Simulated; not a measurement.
## GaSb (F-43m): free strain along [111] against strain, fitted and tested on a withheld row

The database entry behind the starting cell differs from later determinations by our own check (about 0.4 % long), so it need not match the best structure at ambient conditions.

System: GaSb (F-43m), 1 Ga and 1 Sb in the cell. From the study “GaSb (F-43m): modes against biaxial strain in the (111) plane”.

Method: DFT PBEsol, scalar-relativistic, plane waves, PAW; PAW set soft_1. Settings shared by all rows: cutoff 420 eV, 12×12×12 k-mesh, Gaussian occupations. At strain (%) 3 and 4 the gap on the mesh is under 0.05 eV, where mesh and smearing no longer suit, so these members are left out. Spin-orbit coupling is left out, which can matter for the heavy elements here. The PAW files were made for PBE; the program adapts parts of them to the functional of the run, but their partial waves stay those of PBE, an approximation that was not tested in this session. Only the zone centre was solved, so an instability at another wavevector cannot show here. The k mesh is shifted off Γ, so the gap on the mesh misses a band edge that lies there.

Stress is positive in compression; energies are extrapolated to zero smearing, and E0 is that at rest; members with a gap under 0.05 eV are left out; the edges not held and the atoms are relaxed in each cell; all runs use 12×12×12 k points and Gaussian smearing of 0.015 eV.

The table, with one value held back:

| strain (%) | free strain along [111] (%) |
| --- | --- |
| -4 | 2.033 |
| -3 | 1.502 |
| -2 | 0.976 |
| -1 | ? |
| 0 | 0.000 |
| 1 | -0.477 |
| 2 | -0.927 |

Fit the rows given and predict the free strain along [111] at strain = -1 %.

**Law.** A free edge answers a strain in proportion at first, so a parabola holds the ratio and its change. In symbols, y = c0 + c1 x + c2 x², both in %, with free strain along [111] in %.

**Fit.** Least squares on 6 rows gives c0 = -0.0053061, c1 = -0.47711 and c2 = 0.0081224.

| strain (%) | computed | fit | computed − fit |
| --- | --- | --- | --- |
| -4 | 2.033 | 2.0331 | -0.0001 |
| -3 | 1.502 | 1.4991 | 0.0029 |
| -2 | 0.976 | 0.9814 | -0.0054 |
| 0 | 0.000 | -0.0053 | 0.0053 |
| 1 | -0.477 | -0.4743 | -0.0027 |
| 2 | -0.927 | -0.9270 | 0.0000 |

At zero strain the ratio is −c1 = 0.477, the biaxial relaxation ratio of this plane.

**Prediction.** At strain = -1 % the law predicts 0.4799 %. The computed value is 0.475 %, 0.0049 below the prediction (1.0 % of it). The row lies between fitted rows, so this is an interpolation. The miss is 1.4 times the rms residual of the fit, 0.0035.

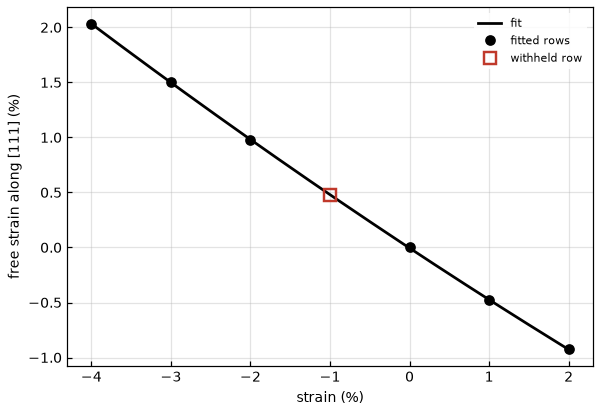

The rows, the fitted law and the withheld row.

Measured cost of this study's runs, whether or not they are used above (PBEsol, GaSb, 2 atoms, k-mesh 12×12×12, cutoff 420 eV), all on 4 threads of Intel Xeon Platinum 8581C at 2.10GHz (Emerald Rapids), shared host:

| run | runs | wall time |
| --- | --- | --- |
| cell relaxation | 8 | 5.8 to 14 s each |
| DFPT phonons | 7 | 23 to 26 s each |

[Hosts, paths, dates, database ids (printed as entryN), source tags and the programs' standing remarks are cut or masked in the printed files.]
